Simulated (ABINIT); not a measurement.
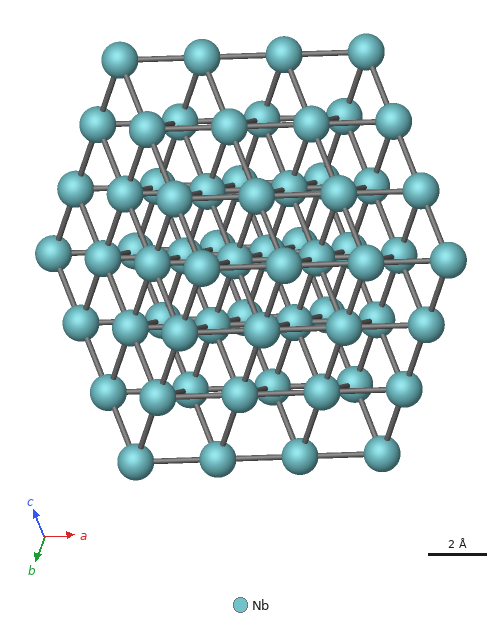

Fig. 1: The input geometry (ball-and-stick view of the cell of the calculation, repeated 3 × 3 × 3, seen at an oblique angle). An atom can appear more than once, as a periodic image.

Run report: Nb, phonon bands calculation (part 1 of 2)

- system: Nb (Im-3m, 1 atom in the cell)
- method: Kohn-Sham DFT of a periodic cell, LDA, PseudoDojo NC SR LDA v0.4.1 standard, no spin polarisation (ABINIT 10.8.3)

The structure derives from an entry of the Crystallography Open Database.

### Output
```
.Version 10.8.3 of ABINIT
 DATASET    1 : space group Im -3 m (#229); Bravais cI (body-center cubic)
================================================================================
 Values of the parameters that define the memory need for DATASET  1.
     intxc =       0    ionmov =       0      iscf =       7    lmnmax =       6
     lnmax =       6     mgfft =      30  mpssoang =       3    mqgrid =    3001
     natom =       1  nloc_mem =       1    nspden =       1   nspinor =       1
    nsppol =       1      nsym =      48    n1xccc =    2501    ntypat =       1
    occopt =       3   xclevel =       1
       mpw =        1244          nfft =       27000          nkpt =          47
================================================================================
================================================================================

 DATASET    2 : space group Im -3 m (#229); Bravais cI (body-center cubic)
================================================================================
 Values of the parameters that define the memory need for DATASET  2 (RF).
     intxc =       0      iscf =       7    lmnmax =       6     lnmax =       6
     mgfft =      30  mpssoang =       3    mqgrid =    3001     natom =       1
  nloc_mem =       1    nspden =       1   nspinor =       1    nsppol =       1
      nsym =      48    n1xccc =    2501    ntypat =       1    occopt =       3
   xclevel =       1
      nfft =       27000          nkpt =         504
================================================================================
================================================================================

 DATASET    3 : space group Im -3 m (#229); Bravais cI (body-center cubic)
================================================================================
 Values of the parameters that define the memory need for DATASET  3 (RF).
     intxc =       0      iscf =       7    lmnmax =       6     lnmax =       6
     mgfft =      30  mpssoang =       3    mqgrid =    3001     natom =       1
  nloc_mem =       1    nspden =       1   nspinor =       1    nsppol =       1
      nsym =      48    n1xccc =    2501    ntypat =       1    occopt =       3
   xclevel =       1
      nfft =       27000          nkpt =        1000
================================================================================
================================================================================

 DATASET    4 : space group Im -3 m (#229); Bravais cI (body-center cubic)
================================================================================
 Values of the parameters that define the memory need for DATASET  4 (RF).
     intxc =       0      iscf =       7    lmnmax =       6     lnmax =       6
     mgfft =      30  mpssoang =       3    mqgrid =    3001     natom =       1
  nloc_mem =       1    nspden =       1   nspinor =       1    nsppol =       1
      nsym =      48    n1xccc =    2501    ntypat =       1    occopt =       3
   xclevel =       1
      nfft =       27000          nkpt =        1000
================================================================================
================================================================================

--------------------------------------------------------------------------------
------------- Echo of variables that govern the present computation ------------
--------------------------------------------------------------------------------
 -outvars: echo values of preprocessed input variables --------
            acell      1.0000000000E+00  1.0000000000E+00  1.0000000000E+00 Bohr
              amu      9.29063800E+01
             ecut      3.50000000E+01 Hartree
           getwfk1          0
           getwfk2          1
           getwfk3          1
           getwfk4          1
                       outvar_i_n : Printing only first  50 k-points.
              ixc           7
           jdtset        1    2    3    4
                       outvar_i_n : Printing only first  50 k-points.
           kptopt1          1
           kptopt2          2
           kptopt3          3
           kptopt4          3
         kptrlatt       10    0    0      0   10    0      0    0   10
          kptrlen      5.44627751E+01
            natom           1
            nband1         15
            nband2         15
            nband3         15
            nband4         15
           nbdbuf1          4
           nbdbuf2          2
           nbdbuf3          2
           nbdbuf4          2
           ndtset           4
            ngfft          30      30      30
             nkpt1         47
             nkpt2        504
             nkpt3       1000
             nkpt4       1000
            nline1          6
            nline2          4
            nline3          4
            nline4          4
             nqpt1          0
             nqpt2          1
             nqpt3          1
             nqpt4          1
            nstep          80
             nsym          48
           ntypat           1
                       prtocc : prtvol=0, do not print more k-points.
                       prtocc : prtvol=0, do not print more k-points.
                       prtocc : prtvol=0, do not print more k-points.
           occopt           3
        optdriver1          0
        optdriver2          1
        optdriver3          1
        optdriver4          1
           prtden           0
        prtebands           0
           prteig           0
            prtwf1          1
            prtwf2          0
            prtwf3          0
            prtwf4          0
              qpt1     0.00000000E+00  0.00000000E+00  0.00000000E+00
              qpt2     0.00000000E+00  0.00000000E+00  0.00000000E+00
              qpt3     5.00000000E-01  0.00000000E+00  0.00000000E+00
              qpt4     5.00000000E-01  5.00000000E-01  5.00000000E-01
           rfphon1          0
           rfphon2          1
           rfphon3          1
           rfphon4          1
            rprim     -3.1444097851E+00  3.1444097851E+00  3.1444097851E+00
                       3.1444097851E+00 -3.1444097851E+00  3.1444097851E+00
                       3.1444097851E+00  3.1444097851E+00 -3.1444097851E+00
          spgroup         229
           tolvrs1     1.00000000E-15
           tolvrs2     1.00000000E-08
           tolvrs3     1.00000000E-08
           tolvrs4     1.00000000E-08
           tolwfr1     1.00000000E-14
           tolwfr2     0.00000000E+00
           tolwfr3     0.00000000E+00
           tolwfr4     0.00000000E+00
           tsmear      4.99790782E-03 Hartree
            typat      1
                       outvars : Printing only first  50 k-points.
            znucl       41.00000

================================================================================

 chkinp: Checking input parameters for consistency, jdtset=   1.

 chkinp: Checking input parameters for consistency, jdtset=   2.

 chkinp: Checking input parameters for consistency, jdtset=   3.

 chkinp: Checking input parameters for consistency, jdtset=   4.

================================================================================
== DATASET  1 ==================================================================

--- !DatasetInfo
iteration_state: {dtset: 1, }
dimensions: {natom: 1, nkpt: 47, mband: 15, nsppol: 1, nspinor: 1, nspden: 1, mpw: 1244, }
cutoff_energies: {ecut:  35.0, pawecutdg:  -1.0, }
electrons: {nelect:   1.30000000E+01, charge:   0.00000000E+00, occopt:   3.00000000E+00, tsmear:   4.99790782E-03, }
meta: {optdriver: 0, ionmov: 0, optcell: 0, iscf: 7, paral_kgb: 0, }
...

 Exchange-correlation functional for the present dataset will be:
  LDA: Perdew-Wang 92 LSD fit to Ceperley-Alder data - ixc=7
  J.P.Perdew and Y.Wang, PRB 45, 13244 (1992)

 Real(R)+Recip(G) space primitive vectors, cartesian coordinates (Bohr,Bohr^-1):
 R(1)= -3.1444098  3.1444098  3.1444098  G(1)=  0.0000000  0.1590124  0.1590124
 R(2)=  3.1444098 -3.1444098  3.1444098  G(2)=  0.1590124  0.0000000  0.1590124
 R(3)=  3.1444098  3.1444098 -3.1444098  G(3)=  0.1590124  0.1590124  0.0000000
 Unit cell volume ucvol=  1.2435905E+02 bohr^3
 Angles (23,13,12)=  1.09471221E+02  1.09471221E+02  1.09471221E+02 degrees

 getcut: wavevector=  0.0000  0.0000  0.0000  ngfft=  30  30  30
         ecut(hartree)=     35.000   => boxcut(ratio)=   2.06834

--- Pseudopotential description ------------------------------------------------
- pspini: atom type   1  psp file is ./Nb.upf
  41.00000  13.00000  180309                  znucl, zion, pspdat
12 -1012 2 -1 1640                            pspcod,pspxc,lmax,lloc,mmax
     nproj     2     2     2

   2.03025273E+02                                ecore*ucvol(ha*bohr**3)
--------------------------------------------------------------------------------

================================================================================

--- !BeginCycle
iteration_state: {dtset: 1, }
solver: {iscf: 7, nstep: 80, nline: 6, wfoptalg: 0, }
tolerances: {tolwfr: 1.00E-14, tolvrs: 1.00E-15, }
...

     iter   Etot(hartree)      deltaE(h)  residm     vres2
 ETOT  1  -62.308851105143    -6.231E+01 3.970E-02 7.752E+01
 ETOT  2  -62.342491076600    -3.364E-02 1.663E-05 1.166E+01
 ETOT  3  -62.345199512982    -2.708E-03 1.292E-04 5.804E-04
 ETOT  4  -62.345199934996    -4.220E-07 1.011E-07 5.521E-05
 ETOT  5  -62.345199945825    -1.083E-08 8.301E-10 2.345E-07
 ETOT  6  -62.345199945877    -5.195E-11 2.781E-12 6.417E-11
 ETOT  7  -62.345199945876     8.171E-13 9.695E-15 1.447E-13
 ETOT  8  -62.345199945876     2.842E-14 9.571E-15 4.314E-15
 ETOT  9  -62.345199945877    -9.166E-13 9.576E-15 1.104E-16

 At SCF step    9  max residual=  9.58E-15 < tolwfr=  1.00E-14 AND vres2   =  1.10E-16 < tolvrs=  1.00E-15 =>converged.

 Cartesian components of stress tensor (hartree/bohr^3)
  sigma(1 1)=  4.31754850E-04  sigma(3 2)=  0.00000000E+00
  sigma(2 2)=  4.31754850E-04  sigma(3 1)=  0.00000000E+00
  sigma(3 3)=  4.31754850E-04  sigma(2 1)=  0.00000000E+00

--- !ResultsGS
iteration_state: {dtset: 1, }
comment   : Summary of ground state results
lattice_vectors:
- [ -3.1444098,   3.1444098,   3.1444098, ]
- [  3.1444098,  -3.1444098,   3.1444098, ]
- [  3.1444098,   3.1444098,  -3.1444098, ]
lattice_lengths: [   5.44628,    5.44628,    5.44628, ]
lattice_angles: [109.471, 109.471, 109.471, ] # degrees, (23, 13, 12)
lattice_volume:   1.2435905E+02
convergence: {deltae: -9.166E-13, res2:  1.104E-16, residm:  9.576E-15, diffor: null, }
etotal    :  -6.23451999E+01
entropy   :   0.00000000E+00
fermie    :   5.09630401E-01
cartesian_stress_tensor: # hartree/bohr^3
- [  4.31754850E-04,   0.00000000E+00,   0.00000000E+00, ]
- [  0.00000000E+00,   4.31754850E-04,   0.00000000E+00, ]
- [  0.00000000E+00,   0.00000000E+00,   4.31754850E-04, ]
pressure_GPa:  -1.2703E+01
xred      :
- [  0.0000E+00,   0.0000E+00,   0.0000E+00, Nb]
cartesian_forces: # hartree/bohr
- [ -0.00000000E+00,  -0.00000000E+00,  -0.00000000E+00, ]
force_length_stats: {min:   0.00000000E+00, max:   0.00000000E+00, mean:   0.00000000E+00, }
...

 Integrated electronic density in atomic spheres:
 ------------------------------------------------
 Atom  Sphere_radius  Integrated_density
    1        2.00000          9.47034018
================================================================================

 ----iterations are completed or convergence reached----

 Mean square residual over all n,k,spin=   27.316E-16; max=  95.763E-16
 reduced coordinates (array xred) for    1 atoms
       0.000000000000      0.000000000000      0.000000000000
 rms dE/dt=  0.0000E+00; max dE/dt=  0.0000E+00; dE/dt below (all hartree)
    1       0.000000000000      0.000000000000      0.000000000000

 cartesian coordinates (angstrom) at end:
    1      0.00000000000000     0.00000000000000     0.00000000000000

 cartesian forces (hartree/bohr) at end:
    1     -0.00000000000000    -0.00000000000000    -0.00000000000000
 frms,max,avg= 0.0000000E+00 0.0000000E+00   0.000E+00  0.000E+00  0.000E+00 h/b

 cartesian forces (eV/Angstrom) at end:
    1     -0.00000000000000    -0.00000000000000    -0.00000000000000
 frms,max,avg= 0.0000000E+00 0.0000000E+00   0.000E+00  0.000E+00  0.000E+00 e/A
 length scales=  1.000000000000  1.000000000000  1.000000000000 bohr
              =  0.529177210544  0.529177210544  0.529177210544 angstroms
 Fermi (or HOMO) energy (hartree) =   0.50963   Average Vxc (hartree)=  -0.47823
 Eigenvalues (hartree) for nkpt=  47  k points:
 kpt#   1, nband= 15, wtk=  0.00100, kpt=  0.0000  0.0000  0.0000 (reduced coord)
  -1.48544   -0.58141   -0.58141   -0.58141    0.29177    0.52089    0.52089    0.52089
   0.62463    0.62463    1.03232    1.03232    1.03232    1.42065    1.42065
      occupation numbers for kpt#   1
   2.00000    2.00000    2.00000    2.00000    2.00000    0.19004    0.19004    0.19004
   0.00000    0.00000    0.00000    0.00000    0.00000    0.00000    0.00000
 prteigrs : prtvol=0 or 1, do not print more k-points.

--- !EnergyTerms
iteration_state     : {dtset: 1, }
comment             : Components of total free energy in Hartree
kinetic             :  1.81142389625678E+01
hartree             :  7.60063031862144E+00
xc                  : -1.30100620117787E+01
Ewald energy        : -4.88987198711661E+01
psp_core            :  1.63257332163091E+00
local_psp           : -3.56101487627422E+01
non_local_psp       :  7.82997756756226E+00
internal            : -6.23415104753047E+01
'-kT*entropy'       : -3.68947057252783E-03
total_energy        : -6.23451999458772E+01
total_energy_eV     : -1.69649931631018E+03
band_energy         : -4.34121550240646E+00
...

 Cartesian components of stress tensor (hartree/bohr^3)
  sigma(1 1)=  4.31754850E-04  sigma(3 2)=  0.00000000E+00
  sigma(2 2)=  4.31754850E-04  sigma(3 1)=  0.00000000E+00
  sigma(3 3)=  4.31754850E-04  sigma(2 1)=  0.00000000E+00

-Cartesian components of stress tensor (GPa)         [Pressure= -1.2703E+01 GPa]
- sigma(1 1)=  1.27026662E+01  sigma(3 2)=  0.00000000E+00
- sigma(2 2)=  1.27026662E+01  sigma(3 1)=  0.00000000E+00
- sigma(3 3)=  1.27026662E+01  sigma(2 1)=  0.00000000E+00

================================================================================
== DATASET  2 ==================================================================

--- !DatasetInfo
iteration_state: {dtset: 2, }
dimensions: {natom: 1, nkpt: 504, mband: 15, nsppol: 1, nspinor: 1, nspden: 1, mpw: 1264, }
cutoff_energies: {ecut:  35.0, pawecutdg:  -1.0, }
electrons: {nelect:   1.30000000E+01, charge:   0.00000000E+00, occopt:   3.00000000E+00, tsmear:   4.99790782E-03, }
meta: {optdriver: 1, rfphon: 1, }
...

 mkfilename : getwfk/=0, take file _WFK from output of DATASET   1.

 Exchange-correlation functional for the present dataset will be:
  LDA: Perdew-Wang 92 LSD fit to Ceperley-Alder data - ixc=7
  J.P.Perdew and Y.Wang, PRB 45, 13244 (1992)

 Real(R)+Recip(G) space primitive vectors, cartesian coordinates (Bohr,Bohr^-1):
 R(1)= -3.1444098  3.1444098  3.1444098  G(1)=  0.0000000  0.1590124  0.1590124
 R(2)=  3.1444098 -3.1444098  3.1444098  G(2)=  0.1590124  0.0000000  0.1590124
 R(3)=  3.1444098  3.1444098 -3.1444098  G(3)=  0.1590124  0.1590124  0.0000000
 Unit cell volume ucvol=  1.2435905E+02 bohr^3
 Angles (23,13,12)=  1.09471221E+02  1.09471221E+02  1.09471221E+02 degrees
 setup1 : take into account q-point for computing boxcut.

 getcut: wavevector=  0.0000  0.0000  0.0000  ngfft=  30  30  30
         ecut(hartree)=     35.000   => boxcut(ratio)=   2.06834
```
